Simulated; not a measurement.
**C₆H₂₀Al₂N₂: single points with varied inputs**

Aim: run C₆H₂₀Al₂N₂ under a spread of inputs, and see what each costs and gives.

Program: an electronic-structure code, Gaussian basis. Level of theory: the settings change from run to run. These are calculated values, not measurements.

## 1. The molecule

The structure was relaxed beforehand with PBE0-D4 in a triple-zeta def2 set.

SMILES `C[N+]1(C)[Al@H-]([CH3])[N+](C)(C)[Al@@H-]1[CH3]`, 30 atoms, charge 0, spin multiplicity 1.

Atoms are counted from 1 here; the program's logs count them from 0.

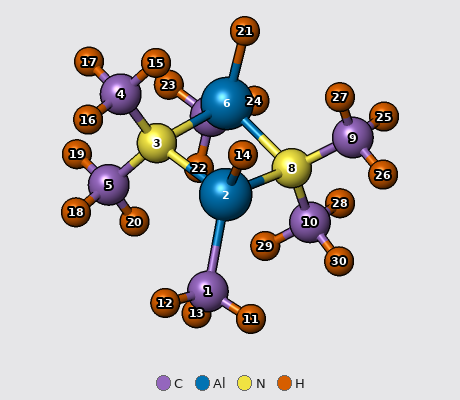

The geometry (carbon purple, aluminium blue, nitrogen yellow, hydrogen orange); atoms are numbered from 1 in the order of the file.

## 2. SVWN5/aug-cc-pVTZ

Options: charge -1, multiplicity 2, restricted open-shell orbitals, coordinates scaled by 1.12.

The input, in.yaml:

```yaml
crystal:
  periodic: [false, false, false]
  atoms:
    - {symbol: C, position_ang: [-0.502313, -2.699393, -1.607051]}
    - {symbol: Al, position_ang: [-0.289175, -1.616661, 0.293809]}
    - {symbol: N, position_ang: [-1.531281, 0.200894, 0.403875]}
    - {symbol: C, position_ang: [-2.658696, 0.175068, 1.596819]}
    - {symbol: C, position_ang: [-2.244897, 0.606671, -1.017032]}
    - {symbol: Al, position_ang: [0.259986, 1.394635, 0.878021]}
    - {symbol: C, position_ang: [0.554491, 3.095343, -0.482813]}
    - {symbol: N, position_ang: [1.511890, -0.348628, 0.375821]}
    - {symbol: C, position_ang: [2.580188, -0.770978, 1.548499]}
    - {symbol: C, position_ang: [2.296842, -0.213399, -1.058905]}
    - {symbol: H, position_ang: [0.333274, -3.593324, -1.694817]}
    - {symbol: H, position_ang: [-1.599264, -3.244182, -1.677150]}
    - {symbol: H, position_ang: [-0.384959, -1.999334, -2.605861]}
    - {symbol: H, position_ang: [-0.429974, -2.473779, 1.857620]}
    - {symbol: H, position_ang: [-2.140919, -0.125602, 2.660463]}
    - {symbol: H, position_ang: [-3.540790, -0.643497, 1.352171]}
    - {symbol: H, position_ang: [-3.191159, 1.274286, 1.724091]}
    - {symbol: H, position_ang: [-3.115159, -0.203402, -1.321965]}
    - {symbol: H, position_ang: [-2.765042, 1.716378, -0.949559]}
    - {symbol: H, position_ang: [-1.426664, 0.633429, -1.924290]}
    - {symbol: H, position_ang: [0.316599, 1.619589, 2.651768]}
    - {symbol: H, position_ang: [0.491765, 2.809991, -1.672819]}
    - {symbol: H, position_ang: [-0.283935, 3.967147, -0.277841]}
    - {symbol: H, position_ang: [1.648581, 3.617910, -0.295970]}
    - {symbol: H, position_ang: [3.465547, 0.072266, 1.662838]}
    - {symbol: H, position_ang: [3.115897, -1.845468, 1.290656]}
    - {symbol: H, position_ang: [2.009010, -0.875207, 2.622148]}
    - {symbol: H, position_ang: [3.173372, 0.644080, -1.004274]}
    - {symbol: H, position_ang: [1.523568, 0.100849, -1.951449]}
    - {symbol: H, position_ang: [2.823219, -1.275673, -1.376794]}
basis:
  gaussian: {orbitals: aug-cc-pVTZ}
total_charge: -1
magnetization: {spin_polarized: false, initial_magnetization: 1}
hamiltonian: {xc: {name: SVWN5}}
output: {forces: true}
```

Command:

```bash
dft run in.yaml --threads 4 --pin off --events-out ev --progress --plain --max-ram 66560MiB --backend cuda --devices 0, --max-vram 37GiB
```

Output (excerpt; [...] marks lines left out):

```text
Functional definition: SVWN5
  name "SVWN5"
  cite "Dirac, Proc. Camb. Phil. Soc. 26, 376 (1930) doi:10.1017/S0305004100016108"
  cite "Slater, Phys. Rev. 81, 385 (1951) doi:10.1103/PhysRev.81.385"
  cite "Vosko, Wilk & Nusair, Can. J. Phys. 58, 1200 (1980) doi:10.1139/p80-159"
[...]
3576 factors; their error is unknown
[...]
mean field -22578.97208409 eV, -829.7619195133 hartree, gradient 1.7e-5 eV, S^2 0.750000; 12 other end points of the search recorded, 0 dependent functions left out
[...]
reference -22578.97214425 eV, -829.7619217242 hartree; 49, 48 occupied and 879, 880 virtual orbitals, 3576 factors
Total energy: -22578.97214425 eV, -829.7619217242 hartree
Atom 0 at    -0.502313    -2.699393    -1.607051 Å, force    -0.111323    -0.582321    -0.714876 eV/Å
Atom 1 at    -0.289175    -1.616661     0.293809 Å, force     0.095504     0.559819    -0.512028 eV/Å
Atom 2 at    -1.531281     0.200894     0.403875 Å, force    -1.182776     0.223139    -0.038434 eV/Å
Atom 3 at    -2.658696     0.175068     1.596819 Å, force     0.195917     0.041150    -0.395903 eV/Å
Atom 4 at    -2.244897     0.606671    -1.017032 Å, force    -0.022592    -0.067177     0.367222 eV/Å
Atom 5 at     0.259986     1.394635     0.878021 Å, force    -0.067059    -0.332722    -0.685128 eV/Å
Atom 6 at     0.554491     3.095343    -0.482813 Å, force     0.141028     0.802201    -0.446239 eV/Å
[...]
Atom 14 at    -2.140919    -0.125602     2.660463 Å, force    -0.966393     0.670034    -2.546530 eV/Å
Atom 15 at    -3.540790    -0.643497     1.352171 Å, force     2.076860     1.821414     0.383442 eV/Å
Atom 16 at    -3.191159     1.274286     1.724091 Å, force     1.302429    -2.426486    -0.440333 eV/Å
Atom 17 at    -3.115159    -0.203402    -1.321965 Å, force     1.931729     1.652834     0.812817 eV/Å
Atom 18 at    -2.765042     1.716378    -0.949559 Å, force     1.195081    -2.386406     0.029243 eV/Å
Atom 19 at    -1.426664     0.633429    -1.924290 Å, force    -1.594398    -0.125786     2.147686 eV/Å
Atom 20 at     0.316599     1.619589     2.651768 Å, force    -0.064208    -0.281681    -1.506940 eV/Å
Atom 21 at     0.491765     2.809991    -1.672819 Å, force     0.122198     0.539260     2.636520 eV/Å
Atom 22 at    -0.283935     3.967147    -0.277841 Å, force     1.793611    -1.940981    -0.431346 eV/Å
Atom 23 at     1.648581     3.617910    -0.295970 Å, force    -2.367050    -1.189045    -0.392400 eV/Å
Atom 24 at     3.465547     0.072266     1.662838 Å, force    -2.076183    -1.816436    -0.409520 eV/Å
Atom 25 at     3.115897    -1.845468     1.290656 Å, force    -1.301715     2.431285     0.414875 eV/Å
Atom 26 at     2.009010    -0.875207     2.622148 Å, force     1.094067     0.298395    -2.565326 eV/Å
Atom 27 at     3.173372     0.644080    -1.004274 Å, force    -1.953520    -1.817791     0.058331 eV/Å
Atom 28 at     1.523568     0.100849    -1.951449 Å, force     1.487759    -0.682630     2.119135 eV/Å
Atom 29 at     2.823219    -1.275673    -1.376794 Å, force    -1.216811     2.221294     0.842070 eV/Å
Dipole moment:    -0.024987    -0.182411     0.963700 e Å
```

Run time: 41 s. Hardware: 1 × H100 (card shared with other runs) with 4 threads of AMD EPYC 7R13, shared host; peak host memory 2.2 GiB.

Largest force 2.805 eV/Å.

## 3. B2GP-PLYP/ANO-RCC-VTZP

Set apart from the defaults: charge +1, multiplicity 2, high accuracy.

The input, in.yaml:

```yaml
crystal:
  periodic: [false, false, false]
  atoms:
    - {symbol: C, position_ang: [-0.448494, -2.410172, -1.434867]}
    - {symbol: Al, position_ang: [-0.258192, -1.443447, 0.262329]}
    - {symbol: N, position_ang: [-1.367215, 0.179370, 0.360602]}
    - {symbol: C, position_ang: [-2.373835, 0.156311, 1.425732]}
    - {symbol: C, position_ang: [-2.004372, 0.541670, -0.908064]}
    - {symbol: Al, position_ang: [0.232130, 1.245210, 0.783947]}
    - {symbol: C, position_ang: [0.495081, 2.763699, -0.431083]}
    - {symbol: N, position_ang: [1.349902, -0.311275, 0.335554]}
    - {symbol: C, position_ang: [2.303740, -0.688373, 1.382589]}
    - {symbol: C, position_ang: [2.050751, -0.190534, -0.945451]}
    - {symbol: H, position_ang: [0.297566, -3.208325, -1.513229]}
    - {symbol: H, position_ang: [-1.427914, -2.896591, -1.497455]}
    - {symbol: H, position_ang: [-0.343713, -1.785119, -2.326661]}
    - {symbol: H, position_ang: [-0.383906, -2.208731, 1.658590]}
    - {symbol: H, position_ang: [-1.911535, -0.112145, 2.375414]}
    - {symbol: H, position_ang: [-3.161420, -0.574550, 1.207295]}
    - {symbol: H, position_ang: [-2.849249, 1.137756, 1.539367]}
    - {symbol: H, position_ang: [-2.781392, -0.181609, -1.180326]}
    - {symbol: H, position_ang: [-2.468788, 1.532480, -0.847821]}
    - {symbol: H, position_ang: [-1.273807, 0.565562, -1.718116]}
    - {symbol: H, position_ang: [0.282678, 1.446061, 2.367650]}
    - {symbol: H, position_ang: [0.439075, 2.508921, -1.493588]}
    - {symbol: H, position_ang: [-0.253513, 3.542096, -0.248072]}
    - {symbol: H, position_ang: [1.471947, 3.230277, -0.264259]}
    - {symbol: H, position_ang: [3.094238, 0.064523, 1.484677]}
    - {symbol: H, position_ang: [2.782051, -1.647739, 1.152372]}
    - {symbol: H, position_ang: [1.793759, -0.781435, 2.341204]}
    - {symbol: H, position_ang: [2.833368, 0.575071, -0.896673]}
    - {symbol: H, position_ang: [1.360328, 0.090044, -1.742365]}
    - {symbol: H, position_ang: [2.520731, -1.138994, -1.229280]}
basis:
  gaussian: {orbitals: ANO-RCC-VTZP}
total_charge: 1
magnetization: {spin_polarized: true, initial_magnetization: 1}
hamiltonian: {xc: {name: B2GP-PLYP}}
accuracy: high
output: {forces: true}
```

The command is unchanged.

Output (excerpt; [...] marks lines left out):

```text
Functional definition: B2GP-PLYP
  name "B2GP-PLYP"
  cite "Karton, Tarnopolsky, Lamère, Schatz & Martin, J. Phys. Chem. A 112, 12868 (2008) doi:10.1021/jp801805p"
  cite "Becke, Phys. Rev. A 38, 3098 (1988) doi:10.1103/PhysRevA.38.3098"
  cite "Lee, Yang & Parr, Phys. Rev. B 37, 785 (1988) doi:10.1103/PhysRevB.37.785"
[...]
11423 factors; integrals over basis functions are off by at most 3.3e-9 eV
[...]
mean field -22711.25906207 eV, -834.6233762867 hartree, gradient 2.8e-8 eV, S^2 0.765013; 8 other end points of the search recorded, 0 dependent functions left out
18 core orbitals not correlated: weight in the atoms' cores, before any rotation towards them, 1.000 or more for the frozen orbitals, at most 0.000 for the correlated occupied ones
reference -22711.25909887 eV, -834.6233776392 hartree; 30, 29 occupied and 540, 541 virtual orbitals, 11423 factors
[...]
Atom 20 at     0.282678     1.446061     2.367650 Å, force    -0.166262    -0.163021    -0.337837 eV/Å
Atom 21 at     0.439075     2.508921    -1.493588 Å, force    -0.013423    -0.066326     0.223948 eV/Å
Atom 22 at    -0.253513     3.542096    -0.248072 Å, force    -0.015845    -0.281355     0.147972 eV/Å
Atom 23 at     1.471947     3.230277    -0.264259 Å, force    -0.027514    -0.407808     0.304144 eV/Å
Atom 24 at     3.094238     0.064523     1.484677 Å, force    -0.185891    -0.153762    -0.074560 eV/Å
Atom 25 at     2.782051    -1.647739     1.152372 Å, force    -0.117069     0.223744    -0.001259 eV/Å
Atom 26 at     1.793759    -0.781435     2.341204 Å, force     0.107106     0.011276    -0.158572 eV/Å
Atom 27 at     2.833368     0.575071    -0.896673 Å, force    -0.146288    -0.185508     0.021902 eV/Å
Atom 28 at     1.360328     0.090044    -1.742365 Å, force     0.113013    -0.039083     0.094928 eV/Å
Atom 29 at     2.520731    -1.138994    -1.229280 Å, force    -0.075453     0.202807     0.097209 eV/Å
Dipole moment:    -0.429544     0.161428    -0.428204 e Å
```

Run time: 4 min. Hardware: 1 × H100 (card shared with other runs) with 4 threads of AMD EPYC 7R13, shared host; peak host memory 26 GiB.

Largest force 1.915 eV/Å, ⟨S²⟩ 0.765.

## 4. CAM-B3LYP/def2-TZVPD

Set apart from the defaults: D3(BJ) dispersion.

in.yaml: that of step 3 with these lines changed.

```diff
@@ -34,7 +34,4 @@
 basis:
-  gaussian: {orbitals: ANO-RCC-VTZP}
-total_charge: 1
-magnetization: {spin_polarized: true, initial_magnetization: 1}
-hamiltonian: {xc: {name: B2GP-PLYP}}
-accuracy: high
+  gaussian: {orbitals: def2-TZVPD}
+hamiltonian: {xc: {name: CAM-B3LYP}, dispersion: d3bj}
 output: {forces: true}
```

Launched as before.

Output (excerpt; [...] marks lines left out):

```text
Functional definition: CAM-B3LYP
  name "CAM-B3LYP"
  cite "Yanai, Tew & Handy, Chem. Phys. Lett. 393, 51 (2004) doi:10.1016/j.cplett.2004.06.011"
  cite "Iikura, Tsuneda, Yanai & Hirao, J. Chem. Phys. 115, 3540 (2001) doi:10.1063/1.1383587"
  cite "Becke, Phys. Rev. A 38, 3098 (1988) doi:10.1103/PhysRevA.38.3098"
  cite "Lee, Yang & Parr, Phys. Rev. B 37, 785 (1988) doi:10.1103/PhysRevB.37.785"
  cite "Vosko, Wilk & Nusair, Can. J. Phys. 58, 1200 (1980) doi:10.1139/p80-159"
[...]
  # Exact exchange under (alpha + beta erf(omega r))/r, Becke's under what is left of 1/r.
[...]
2968 factors; their error is unknown
1405 factors; integrals over basis functions are off by at most 2.1e-6 eV
[...]
mean field -22724.76155398 eV, -835.1195837122 hartree, gradient 2.8e-5 eV, S^2 0.000000; 0 other end points of the search recorded, 0 dependent functions left out
[...]
Atom 20 at     0.282678     1.446061     2.367650 Å, force    -0.001243    -0.003149    -0.132213 eV/Å
Atom 21 at     0.439075     2.508921    -1.493588 Å, force     0.003140     0.013428     0.073436 eV/Å
Atom 22 at    -0.253513     3.542096    -0.248072 Å, force     0.046561    -0.046671    -0.014253 eV/Å
Atom 23 at     1.471947     3.230277    -0.264259 Å, force    -0.060202    -0.027188    -0.013396 eV/Å
Atom 24 at     3.094238     0.064523     1.484677 Å, force    -0.055888    -0.051702    -0.008322 eV/Å
Atom 25 at     2.782051    -1.647739     1.152372 Å, force    -0.034261     0.066927     0.014739 eV/Å
Atom 26 at     1.793759    -0.781435     2.341204 Å, force     0.057450     0.003183    -0.070242 eV/Å
Atom 27 at     2.833368     0.575071    -0.896673 Å, force    -0.057742    -0.056201     0.000077 eV/Å
Atom 28 at     1.360328     0.090044    -1.742365 Å, force     0.061447    -0.022318     0.057025 eV/Å
Atom 29 at     2.520731    -1.138994    -1.229280 Å, force    -0.035010     0.068370     0.024209 eV/Å
Dipole moment:     0.007861     0.057113    -0.301798 e Å
```

Wall time 18 s (1 × H100 (card shared with other runs) with 4 threads of AMD EPYC 7R13, shared host).

Largest force 0.193 eV/Å, dipole 1.48 D.

## 5. SPW92/cc-pVTZ

This run has charge -1, multiplicity 2.

in.yaml: that of step 4 with these lines changed.

```diff
@@ -34,4 +34,6 @@
 basis:
-  gaussian: {orbitals: def2-TZVPD}
-hamiltonian: {xc: {name: CAM-B3LYP}, dispersion: d3bj}
+  gaussian: {orbitals: cc-pVTZ}
+total_charge: -1
+magnetization: {spin_polarized: true, initial_magnetization: 1}
+hamiltonian: {xc: {name: SPW92}}
 output: {forces: true}
```

Launched as before.

Output (excerpt; [...] marks lines left out):

```text
Functional definition: SPW92
  name "SPW92"
  cite "Dirac, Proc. Camb. Phil. Soc. 26, 376 (1930) doi:10.1017/S0305004100016108"
  cite "Slater, Phys. Rev. 81, 385 (1951) doi:10.1103/PhysRev.81.385"
  cite "Perdew & Wang, Phys. Rev. B 45, 13244 (1992) doi:10.1103/PhysRevB.45.13244"
[...]
3080 factors; their error is unknown
[...]
mean field -22584.12681593 eV, -829.9513524143 hartree, gradient 3.6e-6 eV, S^2 0.750343; 8 other end points of the search recorded, 0 dependent functions left out
[...]
reference -22584.12687913 eV, -829.9513547371 hartree; 49, 48 occupied and 539, 540 virtual orbitals, 3080 factors
Total energy: -22584.12687913 eV, -829.9513547371 hartree
Atom 0 at    -0.448494    -2.410172    -1.434867 Å, force     0.032644     0.164501     0.336321 eV/Å
Atom 1 at    -0.258192    -1.443447     0.262329 Å, force     0.006953     0.045679    -0.297892 eV/Å
[...]
Atom 20 at     0.282678     1.446061     2.367650 Å, force    -0.021043    -0.130015     0.268117 eV/Å
Atom 21 at     0.439075     2.508921    -1.493588 Å, force    -0.040425    -0.200263    -0.453415 eV/Å
Atom 22 at    -0.253513     3.542096    -0.248072 Å, force    -0.362317     0.269976     0.102287 eV/Å
Atom 23 at     1.471947     3.230277    -0.264259 Å, force     0.435147     0.125317     0.094909 eV/Å
Atom 24 at     3.094238     0.064523     1.484677 Å, force     0.278707     0.321624    -0.024738 eV/Å
Atom 25 at     2.782051    -1.647739     1.152372 Å, force     0.153513    -0.364924    -0.157927 eV/Å
Atom 26 at     1.793759    -0.781435     2.341204 Å, force    -0.234368    -0.013048     0.287480 eV/Å
Atom 27 at     2.833368     0.575071    -0.896673 Å, force     0.387343     0.471888     0.085437 eV/Å
Atom 28 at     1.360328     0.090044    -1.742365 Å, force    -0.288963     0.114393    -0.318130 eV/Å
Atom 29 at     2.520731    -1.138994    -1.229280 Å, force     0.196901    -0.572305    -0.117225 eV/Å
Dipole moment:    -0.003159    -0.012463     0.067221 e Å
```

Wall time 31 s (1 × H100 (card shared with other runs) with 4 threads of AMD EPYC 7R13, shared host).

Largest force 0.715 eV/Å, ⟨S²⟩ 0.750.

## 6. B3LYP5/6-31++G**

Options: a grid of angular degree 11, the search for lower states set to light.

in.yaml: that of step 5 with these lines changed.

```diff
@@ -34,6 +34,4 @@
 basis:
-  gaussian: {orbitals: cc-pVTZ}
-total_charge: -1
-magnetization: {spin_polarized: true, initial_magnetization: 1}
-hamiltonian: {xc: {name: SPW92}}
-output: {forces: true}
+  gaussian: {orbitals: "6-31++G**", final_grid: {core_spheres: 5, valence_spheres: 4, degree: 11}}
+hamiltonian: {xc: {name: B3LYP5}}
+scf: {lower_state_search: light}
```

The command is unchanged.

Output (excerpt; [...] marks lines left out):

```text
Functional definition: B3LYP5
  name "B3LYP5"
  cite "Stephens, Devlin, Chabalowski & Frisch, J. Phys. Chem. 98, 11623 (1994) doi:10.1021/j100096a001"
  cite "Becke, Phys. Rev. A 38, 3098 (1988) doi:10.1103/PhysRevA.38.3098"
  cite "Lee, Yang & Parr, Phys. Rev. B 37, 785 (1988) doi:10.1103/PhysRevB.37.785"
  cite "Vosko, Wilk & Nusair, Can. J. Phys. 58, 1200 (1980) doi:10.1139/p80-159"
[...]
3284 factors; their error is unknown
[...]
mean field -22717.63622250 eV, -834.8577326100 hartree, gradient 6.6e-5 eV, S^2 0.000000; 0 other end points of the search recorded, 0 dependent functions left out
reference -22717.63682100 eV, -834.8577546043 hartree; 48, 48 occupied and 270, 270 virtual orbitals, 3284 factors
Total energy: -22717.63682100 eV, -834.8577546043 hartree
```

It took 7 s on 1 × H100 (card shared with other runs) with 4 threads of AMD EPYC 7R13, shared host.

## 7. HSE06/aug-cc-pVDZ

Options: D4 dispersion.

in.yaml: that of step 6 with these lines changed.

```diff
@@ -34,4 +34,4 @@
 basis:
-  gaussian: {orbitals: "6-31++G**", final_grid: {core_spheres: 5, valence_spheres: 4, degree: 11}}
-hamiltonian: {xc: {name: B3LYP5}}
-scf: {lower_state_search: light}
+  gaussian: {orbitals: aug-cc-pVDZ}
+hamiltonian: {xc: {name: HSE06}, dispersion: d4}
+output: {forces: true}
```

The command is unchanged.

Output:

```text
Functional definition: HSE06
  name "HSE06"
  cite "Heyd, Scuseria & Ernzerhof, J. Chem. Phys. 118, 8207 (2003) doi:10.1063/1.1564060"
  cite "Krukau, Vydrov, Izmaylov & Scuseria, J. Chem. Phys. 125, 224106 (2006) doi:10.1063/1.2404663"
  cite "Heyd & Scuseria, J. Chem. Phys. 120, 7274 (2004) doi:10.1063/1.1668634"
  cite "Ernzerhof & Perdew, J. Chem. Phys. 109, 3313 (1998) doi:10.1063/1.476928"
  cite "Perdew, Burke & Ernzerhof, Phys. Rev. Lett. 77, 3865 (1996) doi:10.1103/PhysRevLett.77.3865"
  parent pbe
  parameter a = 0.25
  parameter omega = 0.11/bohr
  # The whole range is PBE's own exchange, as in plane waves. The composition of these papers is wPBEh.
  exchange = pbe_x - a*pbe_x_sr(omega) + a*exact_x_sr(omega)
  correlation = pbe_c
4106 factors; integrals over basis functions are off by at most 9.5e-4 eV
420 factors; integrals over basis functions are off by at most 2.2e-7 eV
mean field evaluation 1: about -22675.3600 eV, gradient 1.2e2 eV
mean field evaluation 2: about -22628.9761 eV, gradient 1.7e2 eV
mean field evaluation 4: about -22707.1799 eV, gradient 1.4e1 eV
mean field evaluation 8: about -22707.6153 eV, gradient 6.2e-1 eV
mean field evaluation 16: about -22707.6162 eV, gradient 3.2e-5 eV
mean field -22707.61623597 eV, -834.4895048968 hartree, gradient 3.2e-5 eV, S^2 0.000000; 0 other end points of the search recorded, 0 dependent functions left out
the calculation of the forces begins
reference -22707.61639470 eV, -834.4895107302 hartree; 48, 48 occupied and 370, 370 virtual orbitals, 4106 factors
Total energy: -22708.37505843 eV, -834.5173911078 hartree
Atom 0 at    -0.448494    -2.410172    -1.434867 Å, force     0.010704     0.052618     0.076298 eV/Å
Atom 1 at    -0.258192    -1.443447     0.262329 Å, force    -0.048792    -0.267032     0.046180 eV/Å
Atom 2 at    -1.367215     0.179370     0.360602 Å, force    -0.191426     0.039123    -0.021353 eV/Å
Atom 3 at    -2.373835     0.156311     1.425732 Å, force     0.063333     0.001762    -0.068295 eV/Å
Atom 4 at    -2.004372     0.541670    -0.908064 Å, force     0.047872    -0.019968     0.057676 eV/Å
Atom 5 at     0.232130     1.245210     0.783947 Å, force     0.042201     0.231577     0.142954 eV/Å
Atom 6 at     0.495081     2.763699    -0.431083 Å, force    -0.013088    -0.076907     0.051184 eV/Å
Atom 7 at     1.349902    -0.311275     0.335554 Å, force     0.192361    -0.030387    -0.024576 eV/Å
Atom 8 at     2.303740    -0.688373     1.382589 Å, force    -0.059729     0.023831    -0.067002 eV/Å
Atom 9 at     2.050751    -0.190534    -0.945451 Å, force    -0.050745    -0.002043     0.058444 eV/Å
Atom 10 at     0.297566    -3.208325    -1.513229 Å, force     0.142663    -0.156562    -0.020880 eV/Å
Atom 11 at    -1.427914    -2.896591    -1.497455 Å, force    -0.188841    -0.096560    -0.017558 eV/Å
Atom 12 at    -0.343713    -1.785119    -2.326661 Å, force     0.021987     0.130758    -0.179560 eV/Å
Atom 13 at    -0.383906    -2.208731     1.658590 Å, force    -0.001729    -0.016711     0.075353 eV/Å
Atom 14 at    -1.911535    -0.112145     2.375414 Å, force     0.089846    -0.051500     0.180996 eV/Å
Atom 15 at    -3.161420    -0.574550     1.207295 Å, force    -0.143605    -0.133543    -0.037430 eV/Å
Atom 16 at    -2.849249     1.137756     1.539367 Å, force    -0.086742     0.178281     0.023095 eV/Å
Atom 17 at    -2.781392    -0.181609    -1.180326 Å, force    -0.138802    -0.128758    -0.047393 eV/Å
Atom 18 at    -2.468788     1.532480    -0.847821 Å, force    -0.083197     0.176208     0.011724 eV/Å
Atom 19 at    -1.273807     0.565562    -1.718116 Å, force     0.135042     0.003181    -0.143178 eV/Å
Atom 20 at     0.282678     1.446061     2.367650 Å, force    -0.001004    -0.012200     0.076222 eV/Å
Atom 21 at     0.439075     2.508921    -1.493588 Å, force    -0.012096    -0.055873    -0.215788 eV/Å
Atom 22 at    -0.253513     3.542096    -0.248072 Å, force    -0.142995     0.154468     0.031142 eV/Å
Atom 23 at     1.471947     3.230277    -0.264259 Å, force     0.188552     0.094750     0.027887 eV/Å
Atom 24 at     3.094238     0.064523     1.484677 Å, force     0.144085     0.136605     0.020979 eV/Å
Atom 25 at     2.782051    -1.647739     1.152372 Å, force     0.087239    -0.175152    -0.039485 eV/Å
Atom 26 at     1.793759    -0.781435     2.341204 Å, force    -0.098994    -0.017415     0.182859 eV/Å
Atom 27 at     2.833368     0.575071    -0.896673 Å, force     0.139720     0.135872     0.009741 eV/Å
Atom 28 at     1.360328     0.090044    -1.742365 Å, force    -0.127943     0.050608    -0.140768 eV/Å
Atom 29 at     2.520731    -1.138994    -1.229280 Å, force     0.084123    -0.169030    -0.049467 eV/Å
Dipole moment:     0.008033     0.058488    -0.309041 e Å
```

Wall time 8.5 s (1 × H100 (card shared with other runs) with 4 threads of AMD EPYC 7R13, shared host).

Largest force 0.275 eV/Å, dipole 1.51 D.

(Part 1 of 2 ends here.)
